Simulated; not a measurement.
# MgBr2 (model structure) sheet: optical absorption, part 2 of 2

Wanted: the polarisability per area and the absorbance of a MgBr2 (model structure) sheet. The structure is a model built here, which may or may not match a known phase.

DFT, PBE, plane-wave PAW, default files, scalar-relativistic, independent-particle optical response without local fields.

So far. Step 3 (Ground state and bands): There is a gap, 4.77 eV on the path, so no carriers' term is needed.

## Step 4: Spectrum

With the density converged, the vertical transitions are summed over the zone.

This step: DFT, PBE, plane-wave PAW, default files, scalar-relativistic, independent-particle optical response without local fields.

Contents of input.yaml:

```yaml
crystal:
  lattice:
    - [3.8813211263, -2.9e-09, 0.0]
    - [-1.9406605606, 3.3613226971, 0.0]
    - [0.0, 0.0, 18.02]
  atoms:
    - { symbol: Br, position: [0.0, 0.0, 0.5836837474] }
    - { symbol: Br, position: [0.6666666667, 0.3333333333, 0.4163162526] }
    - { symbol: Mg, position: [0.3333333333, 0.6666666667, 0.5] }
kpoints:
  mp_grid: { grid: [8, 8, 1] }
scf:
  occupations: { method: fixed }
hamiltonian:
  xc: pbe
  pseudopotentials: { kind: paw }
output:
  optics:
    e_range: [0, 12]
    de: 0.05
    sigma: 0.15
    nscf_kmesh: { grid: [15, 15, 1] }
    bands: { spectra_wanted_up_to: 12 }
```

Command:

```sh
> dft run input.yaml --threads 4 --pin off --max-ram 8192MiB --backend cpu --events-out ev --progress --plain --runs-dir out
```

Numbers of over 12 decimals in the logs are rounded to 6 here.

Log:

```text
[...]
Crystal: 3 atoms, lattice volume = 235.096 Å³
Basis set: ecut = 420 eV, 4645 PW (Γ)
Bands: 16, of which v1, the nominal top of the filled ones, is band 12 counted from 1 (11 counted from 0)
Symmetry: 12 space group operations
[...]
k-points: 10 of 64
[...]
SCF iter   1: F=—  HF=-7494.686182 eV  |F-HF|=—  |Δ(HF+E_count)|=         —  Δρ=4.42e-4  dr2=5.36e-4  ethr=1.77e-3  ⟨swp⟩=6.6  Hψ=942  notcnv=0  defer=17
[...]
SCF iter   7: F=-7494.686547 eV  HF=-7494.686547 eV  |F-HF|=5.09e-11  |Δ(HF+E_count)|=  4.47e-10  Δρ=8.56e-8  dr2=9.08e-12  ethr=1.00e-12  ⟨swp⟩=9.6  Hψ=1048  notcnv=0
SCF 1 converged in 7 iterations: F = -7494.686547 eV  dr2 = 9.08e-12
[...]
output.optics: what the bands over the 41 summed would add to eps1, eps2 and the energy-loss function is held between a lower and an upper bound (9 Lanczos steps). eps1, eps2 and their loss function (loss_summed_bands) are given on every row as the summed bands alone make them. Along an axis, on a row where the two bounds hold the loss function to about 1 % of the greater of itself and 0.5 % of |1/eps|, its cell (loss_completed) is given, with the completed eps1 and eps2 that it is formed of (a cell that is left empty reads nan in the table and null in the record). The two bounds hold it so along every axis on all 241 rows up to 12.000 eV. [rest of the remark cut]
SCF converged after 7 iterations
Free energy (F): -7494.686547 eV
[...]
Internal energy: -7494.686547 eV  (E = F + TS)
E sigma→0 (E₀):  -7494.686547 eV
Fermi energy:    -4.046526 eV
[...]
--- Band table (eV; the first three rows and the last of 10) ---
  k-point 0: bands = [... 8 lower, -4.3607, -4.3607, -4.0465, -4.0465, 0.7205, 1.9747, 3.1177, 3.1344]
  k-point 1: bands = [... 8 lower, -4.4993, -4.4779, -4.3174, -4.0884, 1.2587, 2.5099, 3.2470, 3.2941]
  k-point 2: bands = [... 8 lower, -5.1117, -4.7750, -4.3411, -4.2214, 1.9575, 2.7049, 3.5333, 3.8884]
  k-point 9: bands = [... 8 lower, -6.0692, -5.5009, -4.6844, -4.5193, 2.2352, 4.0107, 4.1385, 4.9489]
```

Elapsed: 8.2 s, on 4 threads of Intel Xeon Platinum 8559C (Emerald Rapids), shared host; peak memory 1.1 GiB.

Read-outs, printed or worked out from the files:

| Quantity | Value |
| --- | --- |
| static polarisability along x | 1.421 Å |
| onset (0.5 % absorbance, or the direct gap if higher) | 4.767 eV |
| strongest absorbance peak | 9.901 eV |
| peak absorbance | 18.83 % |
| least direct gap on the mesh | 4.767 eV |
| bands summed | 41 |
| spectra valid up to | 17.28 eV |
| program's estimate of the k-sum error in Im epsilon | 0.06 % |
| electrons in the f-sum | 14.16 |

The absorbance of the free sheet, E ∥ x or y by photon energy; read off at these points:

| photon energy (eV) | absorbance of the free sheet, E ∥ x or y (%) |
| --- | --- |
| 4.00 | 0 |
| 4.50 | 0.0147 |
| 5.00 | 2.40 |
| 5.50 | 2.35 |
| 6.00 | 2.89 |
| 6.50 | 9.43 |
| 7.00 | 15.4 |
| 7.20 | 17.7 |
| 7.50 | 13.5 |
| 8.00 | 12.6 |
| 8.10 | 13.2 |
| 8.50 | 14.5 |
| 8.60 | 15.9 |
| 9.00 | 15.0 |
| 9.15 | 16.4 |
| 9.50 | 14.0 |
| 9.90 | 18.8 |
| 10.00 | 18.2 |
| 10.50 | 9.83 |
| 11.00 | 6.72 |
| 11.50 | 6.92 |
| 12.00 | 6.88 |

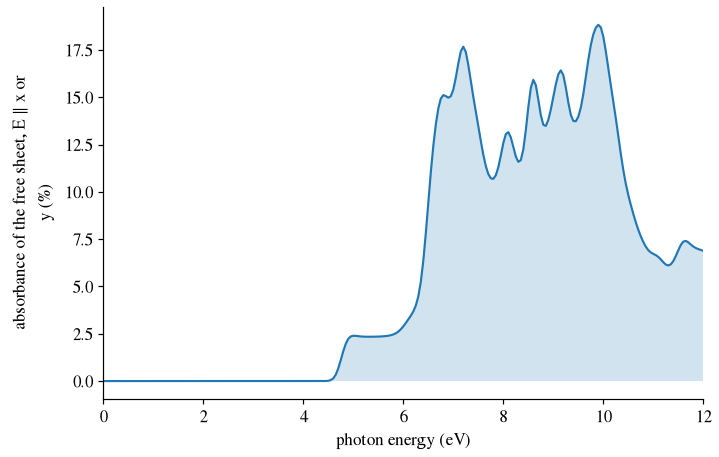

Absorbance of the free sheet, E ∥ x or y, plotted against photon energy.

The Im polarisability per area, E ∥ x or y has structure finer than the step of the table below, so its rows give means over 0.5 eV, whole bins alone (the curve runs from 0 to 12 eV). Peaks (eV: height): 7.20: 4.74, 8.60: 3.49, 9.15: 3.41, 9.90: 3.73.

Table of Im polarisability per area, E ∥ x or y by photon energy; means over each step:

| photon energy (eV) | Im polarisability per area, E ∥ x or y (Å) |
| --- | --- |
| 4.0 | 0 |
| 4.5 | 0.0605 |
| 5.0 | 0.698 |
| 5.5 | 0.692 |
| 6.0 | 0.808 |
| 6.5 | 2.56 |
| 7.0 | 4.31 |
| 7.5 | 3.36 |
| 8.0 | 2.69 |
| 8.5 | 2.98 |
| 9.0 | 3.09 |
| 9.5 | 2.93 |
| 10.0 | 3.34 |
| 10.5 | 1.72 |
| 11.0 | 1.04 |
| 11.5 | 1.00 |

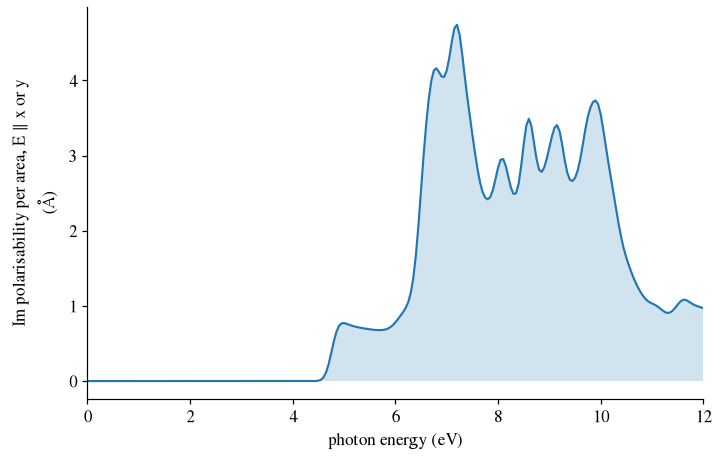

Im polarisability per area, E ∥ x or y, plotted against photon energy.

Table of Re polarisability per area, E ∥ x or y by photon energy:

| photon energy (eV) | Re polarisability per area, E ∥ x or y (Å) |
| --- | --- |
| 0.0 | 1.42 |
| 0.5 | 1.43 |
| 1.0 | 1.44 |
| 1.5 | 1.47 |
| 2.0 | 1.52 |
| 2.5 | 1.58 |
| 3.0 | 1.67 |
| 3.5 | 1.80 |
| 4.0 | 1.99 |
| 4.5 | 2.37 |
| 5.0 | 2.50 |
| 5.5 | 2.51 |
| 6.0 | 3.13 |
| 6.5 | 4.60 |
| 7.0 | 2.37 |
| 7.5 | 0.00531 |
| 8.0 | 0.892 |
| 8.5 | 1.02 |
| 9.0 | 0.352 |
| 9.5 | -0.164 |
| 10.0 | -1.62 |
| 10.5 | -2.05 |
| 11.0 | -1.40 |
| 11.5 | -0.954 |
| 12.0 | -1.04 |

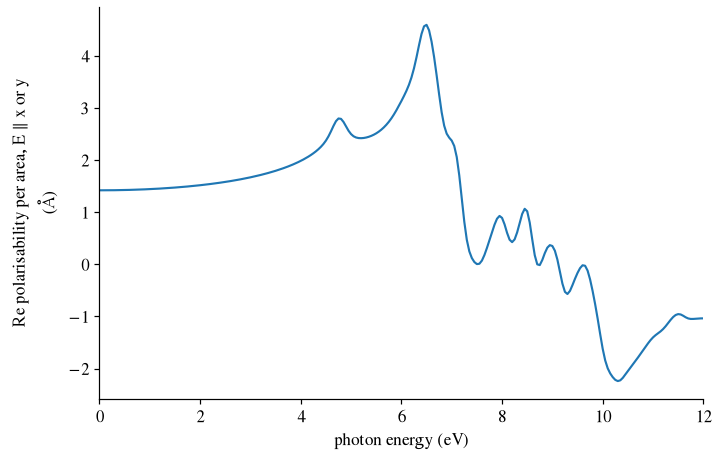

Re polarisability per area, E ∥ x or y, plotted against photon energy.

## Step 5: Static response with local fields

Perturbation theory gives the static response with local fields and the functional's kernel, and it needs no empty bands.

This step: DFT, PBE, plane-wave PAW, default files, scalar-relativistic, static field response by perturbation theory with local fields.

input.yaml, the sections that differ from step 4:

```yaml
crystal:
  lattice:
    - [3.8813211263, -2.9e-09, 0.0]
    - [-1.9406605606, 3.3613226971, 0.0]
    - [0.0, 0.0, 18.02]
  atoms:
    - { symbol: Br, position: [0.0, 0.0, 0.5836837474] }
    - { symbol: Br, position: [0.6666666667, 0.3333333333, 0.4163162526] }
    - { symbol: Mg, position: [0.3333333333, 0.6666666667, 0.5] }
  periodic: [true, true, false]
dielectric: {}
# kpoints, scf, hamiltonian: as in step 4
# output: removed
```

Log:

```text
[...]
Warning: crystal.symmetry: narrowed to the stabiliser of the run's FFT grids — unitary ops 12 → 6. A dielectric: run reduces its k-points by its symmetry operations and, unless it solves one direction alone, fills in the field directions that it does not solve by them, which is exact only for operations that map its FFT grids onto themselves: under any other, a row that it fills in would bear another direction's share of the grids' error, or an atom's Born charges a like atom's. Excluded: 6 operations. The run can therefore solve more perturbations, solve them on more k-points, or both, and cost more. [rest of the remark cut]
[...]
Crystal: 3 atoms, lattice volume = 389.198 Å³
Basis set: ecut = 420 eV, 7671 PW (Γ), exchange–correlation on 54×54×400 points (8 copies of the dense FFT grid, shifted against one another)
Bands: 16, of which v1, the nominal top of the filled ones, is band 12 counted from 1 (11 counted from 0)
Symmetry: 12 space group operations
k-points: 21 of 64 (irreducible under 2 space group operations, time reversal used)
[...]
SCF iter   1: F=—  HF=-7494.685526 eV  |F-HF|=—  |Δ(HF+E_count)|=         —  Δρ=3.16e-4  dr2=4.74e-4  ethr=1.77e-3  ⟨swp⟩=9.1  Hψ=2430  notcnv=0  defer=40
[...]
SCF iter   8: F=-7494.686510 eV  HF=-7494.686510 eV  |F-HF|=2.09e-11  |Δ(HF+E_count)|=  7.11e-10  Δρ=4.80e-8  dr2=1.14e-11  ethr=1.00e-12  ⟨swp⟩=15.6  Hψ=2881  notcnv=0
SCF 1 converged in 8 iterations: F = -7494.686510 eV  dr2 = 1.14e-11
[...]
DFPT response loops at Γ: preconditioner auto → none (the input reference at scf.mixing.eps_inf says where Resta's filter doesn't serve); β = 0.50; Broyden in place of MSR1
── the response to a field inside a basis, on 8×8×1 k-points: an SCF that follows is theirs, and a resumed run solves both again ──
Bands: 13, of which v1, the nominal top of the filled ones, is band 12 counted from 1 (11 counted from 0)
k-points: 20 of 64 (irreducible under 2 space group operations, time reversal used)
[...]
Eigensolver: Dense (20 Hₖ)
SCF iter   1: F=—  HF=-7494.683940 eV  |F-HF|=—  |Δ(HF+E_count)|=         —  Δρ=2.89e-5  dr2=8.39e-7  ethr=1.00e-1
[...]
SCF iter   3: F=-7494.683943 eV  HF=-7494.683943 eV  |F-HF|=6.18e-8  |Δ(HF+E_count)|=   8.78e-7  Δρ=2.17e-6  dr2=7.34e-8  ethr=8.97e-10
SCF 1 converged in 3 iterations: F = -7494.683943 eV  dr2 = 7.34e-8
[...]
SCF converged after 8 iterations
Free energy (F): -7494.686510 eV
[...]
Internal energy: -7494.686510 eV  (E = F + TS)
E sigma→0 (E₀):  -7494.686510 eV
Fermi energy:    -7.416606 eV
[...]
--- Band table (eV; the first three rows and the last of 21) ---
  k-point 0: bands = [... 8 lower, -7.7307, -7.7307, -7.4166, -7.4166, -2.6495, -1.3959 (-1.3959°), -0.3096, -0.1661]
  k-point 1: bands = [... 8 lower, -7.8693, -7.8480, -7.6875, -7.4585, -2.1112, -0.8620 (-0.8621°), -0.1424, -0.0515]
  k-point 2: bands = [... 8 lower, -8.4818, -8.1451, -7.7112, -7.5915, -1.4125, -0.6648 (-0.6648°), 0.1495, 0.5561]
  k-point 20: bands = [... 8 lower, -9.2355, -8.5833, -8.2003, -7.7624, -1.0777, 0.3510, 0.7493, 1.5046]
  ° read free of the cell's end (the report's vacuum.weakly_bound_levels)
--- Dielectric response (ions clamped): 3 representative field directions + reference, inside a basis on a mesh of 64 k-points (Σ response iterations 15) ---
  ε∞ (high-frequency dielectric tensor):
        1.526552    -0.000000    -0.000000
       -0.000000     1.526552    -0.000000
       -0.000000    -0.000000     1.146239
  α∞ (the layer's polarisability for a field applied outside it; Å, Gaussian; ε∞ is over the cell's 29.832 Å):
        1.250007    -0.000000    -0.000000
       -0.000000     1.250007    -0.000000
       -0.000000    -0.000000     0.347164
  Born effective charges Z* (e; rows j = field, columns β = displacement):
    site 0:
        -1.18949    0.00000    0.00000
         0.00000   -1.18949    0.00000
         0.00000    0.00000   -0.24353
    site 1:
        -1.18949    0.00000    0.00000
         0.00000   -1.18949    0.00000
         0.00000    0.00000   -0.24353
    site 2:
         2.37897   -0.00000   -0.00000
        -0.00000    2.37897   -0.00000
        -0.00000   -0.00000    0.48706
  Z* charge neutrality: 1.721e-3 e pre-enforcement
  solved inside a basis spanned on kpoints, on 8×8×1 k-points, its susceptibility summed on 12×12×1: ε∞ is read to err by 2.3e-3, Z* by 1.2e-2 e (field_mesh: kpoints solves on kpoints); Z* is corrected for what the basis lacks
```

Elapsed: 18 s, on 4 threads; peak memory 1.1 GiB.

This step gave:

```
static polarisability along x : 1.25 Å
```

Polarisability per area with local fields (Å):

```
1.25 0.00 0.00
0.00 1.25 0.00
0.00 0.00 0.35
```

Diagonal elements. Born, by row:

| atom | Z*xx (e) | Z*yy (e) | Z*zz (e) |
| --- | --- | --- | --- |
| Br1 | -1.189 | -1.189 | -0.244 |
| Br2 | -1.189 | -1.189 | -0.244 |
| Mg3 | 2.379 | 2.379 | 0.487 |

The principal values of the polarisability per area with local fields are 0.35, 1.25 and 1.25 Å.

## Step 6: What came out

| Quantity | Value |
| --- | --- |
| gap on the path | 4.77 eV |
| least direct gap on the path | 4.77 eV |
| static polarisability along x | 1.42 Å |
| onset (0.5 % absorbance, or the direct gap if higher) | 4.77 eV |
| strongest absorbance peak | 9.90 eV |
| peak absorbance | 18.8 % |
| static polarisability along x (static response with local fields) | 1.25 Å |

**Reading.** At this level (PBE, independent particles) the MgBr2 sheet has a static in-plane polarisability of 1.42 Å (1.25 Å with local fields) and absorbs 0.0 % of green light at normal incidence. The gap on the path is direct, 4.77 eV. Lines 0.15 eV wide carry a tail of absorption under the direct gap, past the threshold already at 4.67 eV. In the base run the highest peak of the absorbance is 18.8 % of normally incident light, at 9.90 eV (E ∥ x, up to 12 eV). With local fields and the functional's kernel the static response is 1.25 against 1.42 for independent particles (-12 %). In the base spectrum excitons and phonon-assisted transitions are missing, and so are local fields; PBE gaps are as a rule too small, which pulls the onset down and the polarisability up. In the base run ε includes the program's bounded estimate of what the bands above those summed add. In the base run the cell is 18.0 Å high, and the in-plane polarisability is (ε − 1) times that height over 4π; a run in another cell uses its own height.

[Logs are printed without paths, hosts, clocks, repeated set-up lines and the standing remarks that a program may print on its own settings, such as how far it seeks lower states.]

[Hosts, paths, dates, database ids (printed as entryN), source tags and the programs' standing remarks are cut or masked in the printed files.]
